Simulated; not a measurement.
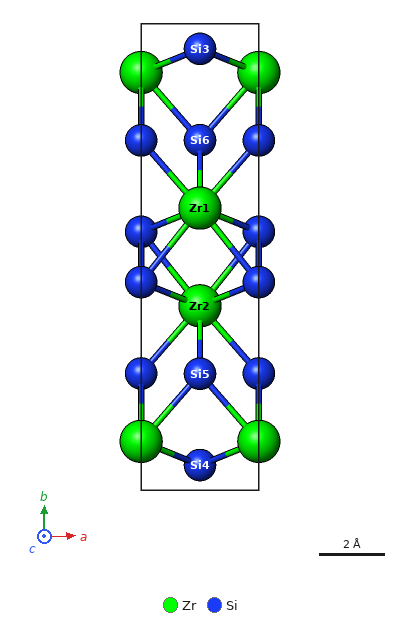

*The input geometry (ball-and-stick view of the cell 2 times as large as that of the calculation, set on its symmetry axes, along the c axis; atoms are numbered from 1 in the order of the input). An atom can appear more than once, as a periodic image.*

## ZrSi₂: single-point calculation

ZrSi₂ (6 atoms in the cell), computed with DFT, PBEsol, plane waves, PAW, spin-polarised.

The structure derives from an entry of the Crystallography Open Database. Figures and captions count atoms from 1; the log counts them from 0 in places.

## Output
```
Warning: crystal.symmetry: narrowed to the stabiliser of the k-point mesh — unitary ops 4 → 2; excluded 2 operations that carry a point of the 12×6×12 mesh (shift [0, 0, 0]) off the mesh (the run samples exactly the mesh kpoints.mp_grid names, as under crystal.symmetry.detect: false, and its converged state has the mesh's symmetry, not the crystal's; ε∞, the Born charges and the force constants of a linear response (`dielectric:` by the response, `phonons.method: dfpt`) are averaged over those of the crystal's operations that the state keeps within a tolerance, where `mesh_tensors`, `unaveraged_element` or `gamma_mean_max_change_ev_ang2` stands beside them; a row that `dielectric.field_direction` solves alone is averaged likewise, with nothing beside; a Γ-centred mesh of equal divisions is mapped onto itself by every operation and keeps the whole group, as does a half-shifted one under kpoints.further_shifts: images)
Warning: where an SCF of this run starts from atoms to list the orders of its open shells, Si (site 4, from 0) starts with 2.00 μB on its 3p shell, in the place of the 4.00 μB that the deck gives it: its open shells can hold no more by Hund's first rule. To start from spheres of the given moment, type scf.initial_density.shell_occupations: []
Engine: dft, x86_64-unknown-linux-gnu
Pseudopotentials: kind: paw
Pseudopotential: Zr, paw, valence charge 12, recommended cutoff 420 eV (normal), Zr.paw
Pseudopotential: Si, paw, valence charge 4, recommended cutoff 420 eV (normal), Si.paw
Functional definition: PBEsol
  exchange = pbesol_x
  correlation = pbesol_c
Crystal: 6 atoms, lattice volume = 97.853 Å³
Basis set: ecut = 420 eV, 1923 PW (Γ), exchange–correlation on 50×108×50 points (8 copies of the dense FFT grid, shifted against one another)
Bands: 32, of which v1, the nominal top of the filled ones, is band 20 counted from 1 (19 counted from 0)
Symmetry: 2 space group operations
k-points: 266 of 864 (time reversal used)
Non-local potential: Zr, projectors of the file, l = 0: 3, l = 1: 2, l = 2: 2, l = 3: 2
Non-local potential: Si, projectors of the file, l = 0: 2, l = 1: 2, l = 2: 2
PAW form: soft (Blöchl's): semilocal exchange-correlation on the pseudo side does not see the compensation charge
PAW frozen core: Zr, regenerated for the run's functional, and the local potential with it (the file was generated under x = pbe(κ = 0.804, μ = 0.2195149727645171), c = pbe(β = 0.06672455060314922))
PAW frozen core: Si, regenerated for the run's functional, and the local potential with it (the file was generated under x = pbe(κ = 0.804, μ = 0.2195149727645171), c = pbe(β = 0.06672455060314922))
PAW one-centre angular grid: Zr, 590 points (default); XC on 64 Gauss nodes
PAW one-centre angular grid: Si, 110 points (default); XC on 64 Gauss nodes
Initial density: superposition of atomic densities (chi_scale 0.1, normalization cell, long waves kept (reshape's long-wave potential 0.03 eV rms))
Starting moments: Σ|m| = 10.5 μB on 6 of 6 sites
Initial wavefunctions: pseudopotential atomic-orbital guess
Functional: x = pbesol(κ = 0.804, μ = 0.12345679012345678), c = pbesol(β = 0.046)
SCF iter   1: F=—  HF=-10741.605393 eV  |F-HF|=—  |Δ(HF+E_count)|=         —  Δρ=4.83e-2 (↑4.83e-2 ↓4.63e-2)  dr2=1.94e0  dr2_m=1.81e0  M=0.647 μB ∫|m|=0.689 μB  β_m=0.30  ethr=3.10e-3  ⟨swp⟩=6.1  Hψ=78566  notcnv=0
Mixer restart at iter 1: flushing history
preconditioner: auto → Kerker (q_TF=auto, 2.350 Å⁻¹)  [metal: Δε(μ)=0.006 eV  Ē_g=8.098 eV  σ=0.100 eV  W_gap=0.04  n_scr=18 (ndim 8)  ℏωp=18.4 eV  f_vac=0.000  D(μ)=2.06/eV (n_scr^D=14)]
spin=Collinear: Kerker preconditioning applied to the charge; magnetization (m = ρ↑ − ρ↓) channel mixes plain (no charge-response kernel on spin).
SCF iter   2: F=—  HF=-10744.316129 eV  |F-HF|=—  |Δ(HF+E_count)|=    2.71e0  Δρ=3.54e-2 (↑3.54e-2 ↓3.39e-2)  dr2=1.21e0  dr2_m=9.55e-1  M=0.434 μB ∫|m|=0.480 μB  β_m=0.65  ethr=3.10e-3  ⟨swp⟩=1.0  Hψ=21304  notcnv=0  defer=3
SCF iter   3: F=—  HF=-10747.781420 eV  |F-HF|=—  |Δ(HF+E_count)|=    3.47e0  Δρ=3.37e-3 (↑3.08e-3 ↓3.37e-3)  dr2=3.38e-2  dr2_m=4.12e-3  M=-0.016 μB ∫|m|=0.025 μB  β_m=0.82  ethr=3.03e-3  ⟨swp⟩=2.6  Hψ=28409  notcnv=0  defer=1715
SCF iter   4: F=—  HF=-10747.808296 eV  |F-HF|=—  |Δ(HF+E_count)|=   2.69e-2  Δρ=9.01e-4 (↑9.01e-4 ↓8.90e-4)  dr2=3.54e-3  dr2_m=9.36e-5  M=0.004 μB ∫|m|=0.009 μB  β_m=0.91  ethr=8.45e-5  ⟨swp⟩=2.4  Hψ=27171  notcnv=0  defer=1599
SCF iter   5: F=—  HF=-10747.808275 eV  |F-HF|=—  |Δ(HF+E_count)|=   2.12e-5  Δρ=2.02e-4 (↑1.93e-4 ↓2.02e-4)  dr2=3.56e-4  dr2_m=8.77e-7  M=0.000 μB ∫|m|=0.001 μB  β_m=0.96  ethr=8.86e-6  ⟨swp⟩=2.3  Hψ=22040  notcnv=0  defer=1611
SCF iter   6: F=—  HF=-10747.808578 eV  |F-HF|=—  |Δ(HF+E_count)|=   3.03e-4  Δρ=7.18e-5 (↑5.94e-5 ↓7.18e-5)  dr2=2.55e-5  dr2_m=3.64e-7  M=0.000 μB ∫|m|=0.001 μB  β_m=0.98  ethr=8.90e-7  ⟨swp⟩=2.6  Hψ=24789  notcnv=0  defer=1599
SCF iter   7: F=—  HF=-10747.808575 eV  |F-HF|=—  |Δ(HF+E_count)|=   2.74e-6  Δρ=1.48e-5 (↑1.40e-5 ↓1.48e-5)  dr2=9.67e-7  dr2_m=1.37e-8  M=0.000 μB ∫|m|=0.000 μB  β_m=0.99  ethr=6.37e-8  ⟨swp⟩=2.1  Hψ=21036  notcnv=0  defer=1599
SCF iter   8: F=—  HF=-10747.808576 eV  |F-HF|=—  |Δ(HF+E_count)|=   1.31e-7  Δρ=3.35e-6 (↑3.35e-6 ↓3.32e-6)  dr2=1.37e-7  dr2_m=1.13e-10  M=-0.000 μB ∫|m|=0.000 μB  β_m=0.99  ethr=2.42e-9  ⟨swp⟩=2.4  Hψ=23441  notcnv=0  defer=1599
SCF iter   9: F=-10747.808575 eV  HF=-10747.808576 eV  |F-HF|=1.62e-8  |Δ(HF+E_count)|=   9.47e-9  Δρ=1.37e-6 (↑1.37e-6 ↓1.34e-6)  dr2=1.94e-8  dr2_m=1.80e-11  M=-0.000 μB ∫|m|=0.000 μB  ethr=2.50e-10  ⟨swp⟩=8.1  Hψ=68685  notcnv=0
SCF 1 converged in 9 iterations: F = -10747.808575 eV  dr2 = 1.94e-8
  greatest PAW one-centre occupation: 0.996 electrons in one spin orbital (limit 2), on the Zr atom at site 1 (counted from 0), in its partial waves of l = 0
WARN: the starting moments were not kept: the SCF closed with an absolute magnetisation of 5.3e-6 μB, where they sum to 10.5 μB in size (6 sites). That is at most 0.1 of that sum. Measured as dr2_m measures the in/out step, that magnetisation stands 1.1e-12 eV from none, at or under the dr2_threshold of 1.0e-7 eV: it is no larger than a step whose dr2_m would equal this threshold. The system may hold no moment; this SCF shows only that its start led to no more than that. To try another start: raise the starting moments (crystal.atoms[].spin, magnetization.per_species, magnetization.initial_magnetization, or on a non-collinear deck that types none of these the spinor_matrix: blocks that start its atoms; where the total moment is fixed, keep their sum and leave initial_magnetization as it is; typed ones take the place of any that the run laid by itself, positive ones on a crystal's lanthanoids without a Hubbard term where scf.initial_density.shell_occupations: [] is typed) or, if the notice of its spin-set hold's release reads "site moments contracting" or "site moments show no strong build", lengthen the hold (scf.mixing.spin_hold: { on: { confirm: 4 } }). Each may lead to a state that holds a moment. A second SCF, from the converged charge density, with the starting moments and any scf.initial_density.shell_occupations laid on it anew, would have followed, and was not run: the deck does not ask for one (magnetization.retry_lost_moments is false, the default). To let it run, set magnetization.retry_lost_moments: true and run the deck again, where that key's refused combinations let it; where memory then withholds it, that run's warning says so.
SCF converged after 9 iterations
Magnetization: -0.0000 μB (20.0000 up, 20.0000 down)
Absolute magnetization: 0.0000 μB (∫|ρ↑−ρ↓|, with the PAW one-centre terms)
Spin contamination: 0.0000 ħ² per cell (⟨S²⟩ above its minimum at these occupations)
Per-site moments (μB) at R_I (Å): [(4.589353005893144e-7, 1.11181290883303), (-8.080565331527765e-7, 1.1118129088330297), (-2.9094467894474514e-7, 0.9946191957571303), (4.1152911302013285e-7, 0.9946191957571303), (-8.133086797166908e-7, 1.069168902020819), (2.4933834133395677e-7, 1.069168902020819)]
Free energy (F): -10747.808575 eV
Harris-Foulkes:  -10747.808576 eV  (|F-HF|=1.62e-8)
Internal energy: -10747.802649 eV  (E = F + TS)
E sigma→0 (E₀):  -10747.805612 eV
Entropy (-TS):   -0.005926 eV (-0.988 meV/atom)
Fermi energy:    12.958988 eV
--- Per-component energies (eV) ---
  E_band       = -111.370331
  E_kinetic    = 839.461438
  E_local      = -1507.356495  (includes V_loc(G=0)·N_el)
  E_nonlocal   = 265.403208
  E_hartree    = 520.936691
  E_xc         = -547.229420
  E_vxc        = -578.047285  (∫ρ·V_xc dr)
  E_paw        = -7795.665123  (= ΣΔE_a)
  E_vpaw       = -172.700271  (= ΣTr[D̂ρ^β])
  E_aug_tail   = 0.000071  (compensation charges beyond the density's cutoff)
  E_ewald      = -2523.810704
  E_core_change = 0.457684  (= ΣΔE_core)
  E_smearing   = -0.005926  (= −TS)
  E_closure    = 0.000000  (closes the sum)
  Σ components = -10747.808575   (vs F -10747.808575, Δ=0.00e0)
--- Forces (eV/Å), atoms counted from 1 ---
  atom   1  Zr     0.00000000     0.00103898    -0.00231364
  atom   2  Zr    -0.00000000    -0.00105358     0.00230990
  atom   3  Si    -0.00000000    -0.01351591    -0.00385631
  atom   4  Si     0.00000000     0.01349479     0.00385106
  atom   5  Si     0.00000000     0.00310462     0.00137844
  atom   6  Si    -0.00000000    -0.00307498    -0.00137096
  max |Σ_I F_I| component: 6.09e-6 eV/Å
--- Stress (GPa, compression-positive) ---
       -0.003114       0.000000      -0.000000
        0.000000      -0.051538      -0.024470
       -0.000000      -0.024470       0.037427
  P = ⅓ Tr σ = -0.0057 GPa (-0.057 kbar)
--- Band table (eV; the first three rows and the last of 532) ---
  k-point 0 ↑: bands = ["-35.6133", "-35.5979", "-13.9142", "-13.7522", "-13.7255", "-13.7203", "-13.7037", "-13.6574", "0.6746", "2.4882", "4.9783", "9.2509", "9.8572", "9.9868", "10.1274", "10.4697", "10.5495", "10.5554", "10.6193", "12.9598", "14.0385", "14.3114", "14.4157", "14.5556", "15.0699", "15.4132", "15.6233", "15.8312", "16.9964", "17.0463", "17.6404", "18.2974"]
  k-point 1 ↑: bands = ["-35.6126", "-35.5972", "-13.9113", "-13.7667", "-13.7385", "-13.7194", "-13.7023", "-13.6562", "0.7628", "2.5032", "5.0879", "8.8227", "9.7456", "9.9070", "10.0288", "10.2326", "10.5474", "10.7982", "10.8723", "13.1827", "13.9895", "14.0817", "14.4548", "14.5603", "14.8804", "15.1954", "15.8525", "16.4573", "16.4786", "17.1140", "18.2159", "18.5453"]
  k-point 2 ↑: bands = ["-35.6106", "-35.5954", "-13.9034", "-13.8060", "-13.7735", "-13.7172", "-13.6985", "-13.6530", "1.0204", "2.5538", "5.3979", "7.8392", "9.1691", "9.9943", "10.0832", "10.2309", "10.4355", "11.0481", "11.1524", "13.2274", "13.4504", "14.0554", "14.3146", "14.5739", "14.6136", "15.7515", "16.0644", "16.1973", "17.0054", "17.7089", "18.1692", "18.5336"]
  k-point 265 ↓: bands = ["-35.5848", "-35.5848", "-13.9047", "-13.9047", "-13.8742", "-13.8741", "-13.7366", "-13.7366", "4.1852", "4.1852", "5.6206", "5.6206", "7.0948", "7.0948", "9.1429", "9.1429", "9.7320", "9.7320", "10.7562", "10.7562", "15.1714", "15.1714", "16.1113", "16.1113", "16.2610", "16.2611", "16.4235", "16.4235", "17.5631", "17.5631", "18.8737", "18.8737"]
```

This output came from the following input.

## Input
```yaml
crystal:
  lattice:
    - [3.6567655758, 0.0, 0.0]
    - [0.0, 7.5110806268, 0.0]
    - [0.0, -0.8986839955, 3.5626595365]
  atoms:
    - { symbol: Zr, position: [0.25, 0.2094347963, 0.1047173981], spin: 1.0 }
    - { symbol: Zr, position: [0.75, 0.7905652037, 0.8952826019], spin: 2.0 }
    - { symbol: Si, position: [0.25, 0.8920829932, 0.4460414966], spin: 2.0 }
    - { symbol: Si, position: [0.75, 0.1079170068, 0.5539585034], spin: 0.5 }
    - { symbol: Si, position: [0.25, 0.4995364202, 0.7497682101], spin: 4.0 }
    - { symbol: Si, position: [0.75, 0.5004635798, 0.2502317899], spin: 1.0 }
basis:
  ecutwfc: 420
kpoints:
  mp_grid: { grid: [12, 6, 12] }
hamiltonian:
  xc: pbesol
scf:
  occupations: { method: gaussian, width: 0.1 }
  lower_state_search: light
output:
  forces: true
  eigenvalues: true
  stress: true
magnetization:
  spin_polarized: true
```

Launch command:
```bash
dft run input.yaml --threads 4 --pin off --max-ram 10240MiB --backend cpu --events-out ev --progress --plain --runs-dir out
```

## Results in brief

- outcome: converged
- space group (tolerance 0.01 Å): Cmcm (63)
- electrons treated: 40
- free energy: −10747.8086 eV
- Fermi energy: 12.959 eV
- gap on the k-point mesh: none (metallic)
- net moment of the cell: 0.00 μB
- integrated absolute moment: 0.00 μB
- pressure: −0.01 GPa
- largest force (length of the vector): 0.014 eV/Å
- hardware: 4 threads of Intel Xeon (Granite Rapids), 32 GiB of memory available, shared host
- wall time: 34 s (CPU time 2.1 min)
- peak memory: 1.4 GiB

## Remarks

Settings chosen away from the usual ones: scf.lower_state_search set to light; magnetization set to {"spin_polarized": true}; kpoints.mp_grid.grid set to [12, 6, 12] (from [10, 5, 10]). Warnings of the run: some starting moments were not kept; the k-point mesh lowers the symmetry that the run can use.
